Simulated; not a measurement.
# C7H5NO: single points with varied inputs

How do the results and run time of C7H5NO respond when the settings are drawn wide?

Method: the settings change from run to run; program: unnamed code, Gaussian basis.

## Step 1: The molecule

An earlier PBE0-D4 in a triple-zeta def2 set relaxation fixed the geometry.

14 atoms, charge 0, spin multiplicity 1.

Atoms are counted from 1 here; the program's logs count them from 0.

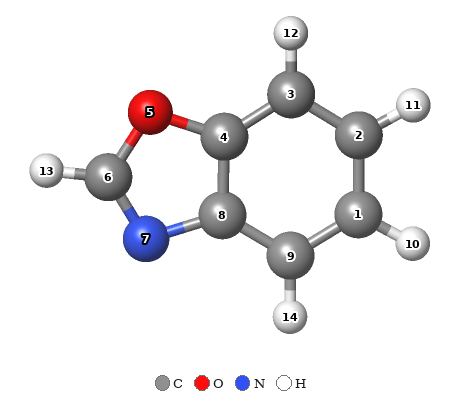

The geometry (carbon grey, oxygen red, nitrogen blue, hydrogen white); atoms are numbered from 1 in the order of the file.

## Step 2: B2PLYP/aug-cc-pVTZ

in.yaml

```yaml
crystal:
  periodic: [false, false, false]
  atoms:
    - {symbol: C, position_ang: [-0.123545, -1.818455, -0.519813]}
    - {symbol: C, position_ang: [1.181768, -1.470621, -0.156911]}
    - {symbol: C, position_ang: [1.506338, -0.187794, 0.258580]}
    - {symbol: C, position_ang: [0.459731, 0.709160, 0.287296]}
    - {symbol: O, position_ang: [0.476004, 2.023264, 0.647943]}
    - {symbol: C, position_ang: [-0.812818, 2.415606, 0.489693]}
    - {symbol: N, position_ang: [-1.635245, 1.524289, 0.078280]}
    - {symbol: C, position_ang: [-0.847319, 0.388453, -0.068583]}
    - {symbol: C, position_ang: [-1.158462, -0.899511, -0.482715]}
    - {symbol: H, position_ang: [-0.325522, -2.834495, -0.837574]}
    - {symbol: H, position_ang: [1.960126, -2.223093, -0.201467]}
    - {symbol: H, position_ang: [2.513286, 0.090724, 0.541300]}
    - {symbol: H, position_ang: [-1.024260, 3.447665, 0.726853]}
    - {symbol: H, position_ang: [-2.170080, -1.165170, -0.762890]}
basis:
  gaussian: {orbitals: aug-cc-pVTZ}
hamiltonian: {xc: {name: B2PLYP}}
```

Started as:

```bash
$ dft run in.yaml --threads 2 --pin off --events-out ev --progress --plain --max-ram 31744MiB --backend cuda --devices 0, --max-vram 18GiB
```

The program printed:

```text
Functional definition: B2PLYP
  name "B2PLYP"
  cite "Grimme, J. Chem. Phys. 124, 034108 (2006) doi:10.1063/1.2148954"
  cite "Becke, Phys. Rev. A 38, 3098 (1988) doi:10.1103/PhysRevA.38.3098"
  cite "Lee, Yang & Parr, Phys. Rev. B 37, 785 (1988) doi:10.1103/PhysRevB.37.785"
  parameter a = 0.53
  parameter c = 0.27
  exchange = (1 - a)*b88_x + a*exact_x
  correlation = (1 - c)*lyp_c + c*(mp2_os + mp2_ss)
3107 factors; integrals over basis functions are off by at most 7.8e-4 eV
mean field evaluation 1: about -10849.8831 eV, gradient 6.1e1 eV
mean field evaluation 2: about -10850.0920 eV, gradient 6.1e1 eV
mean field evaluation 4: about -10858.3275 eV, gradient 1.2e1 eV
mean field evaluation 8: about -10858.6252 eV, gradient 1.3e0 eV
mean field evaluation 16: about -10858.6290 eV, gradient 5.3e-4 eV
mean field -10858.62902095 eV, -399.0472562769 hartree, gradient 3.5e-6 eV, S^2 0.000000; 0 other end points of the search recorded, 0 dependent functions left out
9 core orbitals not correlated: weight in the atoms' cores, before any rotation towards them, 1.000 or more for the frozen orbitals, at most 0.000 for the correlated occupied ones
reference -10858.62924189 eV, -399.0472643961 hartree; 22, 22 occupied and 498, 498 virtual orbitals, 3107 factors
second order -50.95506746 eV of doubles, -0.00000000 eV of singles
Total energy: -10872.38711010 eV, -399.5528567276 hartree
```

It took 5.5 s on 1 × H100 (card shared with other runs) with 2 threads of AMD EPYC 7R13, shared host; peak host memory 3.9 GiB.

## Step 3: B97/aug-cc-pVDZ

Options: coordinates scaled by 1.05.

in.yaml

```yaml
crystal:
  periodic: [false, false, false]
  atoms:
    - {symbol: C, position_ang: [-0.129722, -1.909378, -0.545804]}
    - {symbol: C, position_ang: [1.240856, -1.544152, -0.164757]}
    - {symbol: C, position_ang: [1.581655, -0.197183, 0.271509]}
    - {symbol: C, position_ang: [0.482717, 0.744618, 0.301661]}
    - {symbol: O, position_ang: [0.499804, 2.124427, 0.680340]}
    - {symbol: C, position_ang: [-0.853459, 2.536386, 0.514178]}
    - {symbol: N, position_ang: [-1.717007, 1.600503, 0.082194]}
    - {symbol: C, position_ang: [-0.889685, 0.407875, -0.072012]}
    - {symbol: C, position_ang: [-1.216385, -0.944486, -0.506851]}
    - {symbol: H, position_ang: [-0.341798, -2.976220, -0.879453]}
    - {symbol: H, position_ang: [2.058133, -2.334248, -0.211541]}
    - {symbol: H, position_ang: [2.638950, 0.095260, 0.568366]}
    - {symbol: H, position_ang: [-1.075473, 3.620049, 0.763195]}
    - {symbol: H, position_ang: [-2.278584, -1.223429, -0.801034]}
basis:
  gaussian: {orbitals: aug-cc-pVDZ}
hamiltonian: {xc: {name: B97}}
output: {forces: true}
```

Started as:

```bash
$ dft run in.yaml --threads 2 --pin off --events-out ev --progress --plain --max-ram 31744MiB --backend cpu
```

The program printed (excerpt; [...] marks lines left out):

```text
Functional definition: B97
  name "B97"
  cite "Becke, J. Chem. Phys. 107, 8554 (1997) doi:10.1063/1.475007"
[...]
      + integral(e_c_pw_opposite_spin*poly(b97_u_opposite, cos0, cos1, cos2))
2543 factors; integrals over basis functions are off by at most 5.3e-4 eV
[...]
mean field -10873.98882902 eV, -399.6117188123 hartree, gradient 2.1e-5 eV, S^2 0.000000; 0 other end points of the search recorded, 0 dependent functions left out
[...]
reference -10873.98888889 eV, -399.6117210124 hartree; 31, 31 occupied and 221, 221 virtual orbitals, 2543 factors
Total energy: -10873.98888889 eV, -399.6117210124 hartree
Atom 0 at    -0.129722    -1.909378    -0.545804 Å, force     0.118967     0.802478     0.242643 eV/Å
Atom 1 at     1.240856    -1.544152    -0.164757 Å, force    -0.592496     0.598819     0.041032 eV/Å
[...]
Atom 4 at     0.499804     2.124427     0.680340 Å, force    -1.610341    -1.212882    -0.660779 eV/Å
Atom 5 at    -0.853459     2.536386     0.514178 Å, force    -0.274552    -1.608287    -0.493788 eV/Å
Atom 6 at    -1.717007     1.600503     0.082194 Å, force     2.683275     0.449152     0.673754 eV/Å
Atom 7 at    -0.889685     0.407875    -0.072012 Å, force     0.802973     0.239368     0.230198 eV/Å
Atom 8 at    -1.216385    -0.944486    -0.506851 Å, force     0.833435     0.289996     0.250173 eV/Å
Atom 9 at    -0.341798    -2.976220    -0.879453 Å, force     0.264027     1.356408     0.423068 eV/Å
Atom 10 at     2.058133    -2.334248    -0.211541 Å, force    -1.031939     1.010965     0.062661 eV/Å
Atom 11 at     2.638950     0.095260     0.568366 Å, force    -1.360372    -0.378591    -0.382573 eV/Å
Atom 12 at    -1.075473     3.620049     0.763195 Å, force     0.330695    -1.477388    -0.333745 eV/Å
Atom 13 at    -2.278584    -1.223429    -0.801034 Å, force     1.365501     0.352172     0.376425 eV/Å
Dipole moment:     0.260465    -0.083307     0.030904 e Å
```

It took 22 s on 2 threads of AMD EPYC 7R13, shared host; peak memory 1.3 GiB.

Largest force 2.803 eV/Å, dipole 1.32 D.

## Step 4: PBEsol/x2c-TZVPPall

Options: atoms shaken by 0.03 Å, D3(BJ) with three-body dispersion, the search for lower states set to light.

in.yaml

```yaml
crystal:
  periodic: [false, false, false]
  atoms:
    - {symbol: C, position_ang: [-0.086530, -1.867809, -0.534735]}
    - {symbol: C, position_ang: [1.179279, -1.429846, -0.123083]}
    - {symbol: C, position_ang: [1.489777, -0.191178, 0.309147]}
    - {symbol: C, position_ang: [0.492908, 0.712271, 0.237393]}
    - {symbol: O, position_ang: [0.507610, 2.064545, 0.643621]}
    - {symbol: C, position_ang: [-0.763043, 2.472483, 0.468619]}
    - {symbol: N, position_ang: [-1.653850, 1.543681, 0.038227]}
    - {symbol: C, position_ang: [-0.858990, 0.393031, -0.082279]}
    - {symbol: C, position_ang: [-1.099806, -0.941109, -0.494022]}
    - {symbol: H, position_ang: [-0.281673, -2.853571, -0.845914]}
    - {symbol: H, position_ang: [1.955783, -2.239837, -0.168013]}
    - {symbol: H, position_ang: [2.482909, 0.085465, 0.562345]}
    - {symbol: H, position_ang: [-1.023326, 3.450521, 0.706222]}
    - {symbol: H, position_ang: [-2.136919, -1.146784, -0.728218]}
basis:
  gaussian: {orbitals: x2c-TZVPPall}
hamiltonian: {xc: {name: PBEsol}, dispersion: d3bjatm}
scf: {lower_state_search: light}
```

Started as:

```bash
$ dft run in.yaml --threads 2 --pin off --events-out ev --progress --plain --max-ram 31744MiB --backend cuda --devices 0, --max-vram 18GiB
```

The program printed:

```text
Functional definition: PBEsol
  name "PBEsol"
  cite "Perdew et al., Phys. Rev. Lett. 100, 136406 (2008) doi:10.1103/PhysRevLett.100.136406"
  cite "Perdew, Burke & Ernzerhof, Phys. Rev. Lett. 77, 3865 (1996) doi:10.1103/PhysRevLett.77.3865"
  parent pbesol
  exchange = pbesol_x
  correlation = pbesol_c
1861 factors; their error is unknown
mean field evaluation 1: about -10813.5499 eV, gradient 8.2e1 eV
mean field evaluation 2: about -10778.3561 eV, gradient 1.4e2 eV
mean field evaluation 4: about -10829.1403 eV, gradient 1.7e1 eV
mean field evaluation 8: about -10829.7175 eV, gradient 3.1e-1 eV
mean field evaluation 16: about -10829.6789 eV, gradient 2.8e-2 eV
mean field -10829.67893968 eV, -397.9833604133 hartree, gradient 1.6e-5 eV, S^2 0.000000; 0 other end points of the search recorded, 0 dependent functions left out
reference -10829.67898374 eV, -397.9833620325 hartree; 31, 31 occupied and 318, 318 virtual orbitals, 1861 factors
Total energy: -10829.83687058 eV, -397.9891642669 hartree
Relativity: scalar
```

It took 2.1 s on 1 × H100 (card shared with other runs) with 2 threads of AMD EPYC 7R13, shared host; peak host memory 0.88 GiB.

## Step 5: HSE06/def2-SVP

Options: charge +1, multiplicity 2, D3(BJ) with three-body dispersion, relativity set to none.

in.yaml

```yaml
crystal:
  periodic: [false, false, false]
  atoms:
    - {symbol: C, position_ang: [-0.123545, -1.818455, -0.519813]}
    - {symbol: C, position_ang: [1.181768, -1.470621, -0.156911]}
    - {symbol: C, position_ang: [1.506338, -0.187794, 0.258580]}
    - {symbol: C, position_ang: [0.459731, 0.709160, 0.287296]}
    - {symbol: O, position_ang: [0.476004, 2.023264, 0.647943]}
    - {symbol: C, position_ang: [-0.812818, 2.415606, 0.489693]}
    - {symbol: N, position_ang: [-1.635245, 1.524289, 0.078280]}
    - {symbol: C, position_ang: [-0.847319, 0.388453, -0.068583]}
    - {symbol: C, position_ang: [-1.158462, -0.899511, -0.482715]}
    - {symbol: H, position_ang: [-0.325522, -2.834495, -0.837574]}
    - {symbol: H, position_ang: [1.960126, -2.223093, -0.201467]}
    - {symbol: H, position_ang: [2.513286, 0.090724, 0.541300]}
    - {symbol: H, position_ang: [-1.024260, 3.447665, 0.726853]}
    - {symbol: H, position_ang: [-2.170080, -1.165170, -0.762890]}
basis:
  gaussian: {orbitals: def2-SVP}
total_charge: 1
magnetization: {spin_polarized: true, initial_magnetization: 1}
hamiltonian: {xc: {name: HSE06}, dispersion: d3bjatm, pseudopotentials: {relativity: none}}
output: {forces: true}
```

Started as:

```bash
$ dft run in.yaml --threads 2 --pin off --events-out ev --progress --plain --max-ram 31744MiB --backend cpu
```

The program printed:

```text
Functional definition: HSE06
  name "HSE06"
  cite "Heyd, Scuseria & Ernzerhof, J. Chem. Phys. 118, 8207 (2003) doi:10.1063/1.1564060"
  cite "Krukau, Vydrov, Izmaylov & Scuseria, J. Chem. Phys. 125, 224106 (2006) doi:10.1063/1.2404663"
  cite "Heyd & Scuseria, J. Chem. Phys. 120, 7274 (2004) doi:10.1063/1.1668634"
  cite "Ernzerhof & Perdew, J. Chem. Phys. 109, 3313 (1998) doi:10.1063/1.476928"
  cite "Perdew, Burke & Ernzerhof, Phys. Rev. Lett. 77, 3865 (1996) doi:10.1103/PhysRevLett.77.3865"
  parent pbe
  parameter a = 0.25
  parameter omega = 0.11/bohr
  # The whole range is PBE's own exchange, as in plane waves. The composition of these papers is wPBEh.
  exchange = pbe_x - a*pbe_x_sr(omega) + a*exact_x_sr(omega)
  correlation = pbe_c
1548 factors; integrals over basis functions are off by at most 1.4e-3 eV
114 factors; integrals over basis functions are off by at most 2.3e-7 eV
mean field evaluation 1: about -10837.7566 eV, gradient 4.3e1 eV
mean field evaluation 2: about -10835.3677 eV, gradient 4.9e1 eV
mean field evaluation 4: about -10846.7713 eV, gradient 3.7e0 eV
mean field evaluation 8: about -10847.2967 eV, gradient 9.5e-1 eV
mean field evaluation 16: about -10847.3027 eV, gradient 2.8e-2 eV
mean field evaluation 32: about -10847.3028 eV, gradient 3.1e-4 eV
mean field -10847.30275152 eV, -398.6310235523 hartree, gradient 8.1e-7 eV, S^2 0.764939; 3 other end points of the search recorded, 0 dependent functions left out
the calculation of the forces begins
reference -10847.30278579 eV, -398.6310248121 hartree; 31, 30 occupied and 120, 121 virtual orbitals, 1548 factors
Total energy: -10847.56245636 eV, -398.6405675294 hartree
Atom 0 at    -0.123545    -1.818455    -0.519813 Å, force    -1.450646    -0.030355    -0.306474 eV/Å
Atom 1 at     1.181768    -1.470621    -0.156911 Å, force     0.141870    -0.785696    -0.184427 eV/Å
Atom 2 at     1.506338    -0.187794     0.258580 Å, force    -0.172570     1.989951     0.505528 eV/Å
Atom 3 at     0.459731     0.709160     0.287296 Å, force     2.096891     0.473315     0.559768 eV/Å
Atom 4 at     0.476004     2.023264     0.647943 Å, force    -0.506085     0.040587    -0.092990 eV/Å
Atom 5 at    -0.812818     2.415606     0.489693 Å, force     1.935867     0.649875     0.574594 eV/Å
Atom 6 at    -1.635245     1.524289     0.078280 Å, force    -0.329949    -2.742535    -0.813495 eV/Å
Atom 7 at    -0.847319     0.388453    -0.068583 Å, force    -1.742857     2.379098     0.288627 eV/Å
Atom 8 at    -1.158462    -0.899511    -0.482715 Å, force    -0.050814    -1.951398    -0.541009 eV/Å
Atom 9 at    -0.325522    -2.834495    -0.837574 Å, force    -0.074839    -0.284024    -0.092591 eV/Å
Atom 10 at     1.960126    -2.223093    -0.201467 Å, force     0.273703    -0.267692    -0.016542 eV/Å
Atom 11 at     2.513286     0.090724     0.541300 Å, force     0.316986     0.120359     0.097899 eV/Å
Atom 12 at    -1.024260     3.447665     0.726853 Å, force    -0.120526     0.487374     0.107736 eV/Å
Atom 13 at    -2.170080    -1.165170    -0.762890 Å, force    -0.317030    -0.078857    -0.086623 eV/Å
Dipole moment:     0.319534    -0.317920    -0.020744 e Å
```

Wall time 25 s (2 threads of AMD EPYC 7R13, shared host); peak memory 0.65 GiB.

Largest force 2.963 eV/Å, ⟨S²⟩ 0.765.

[end of part 1 of 2]
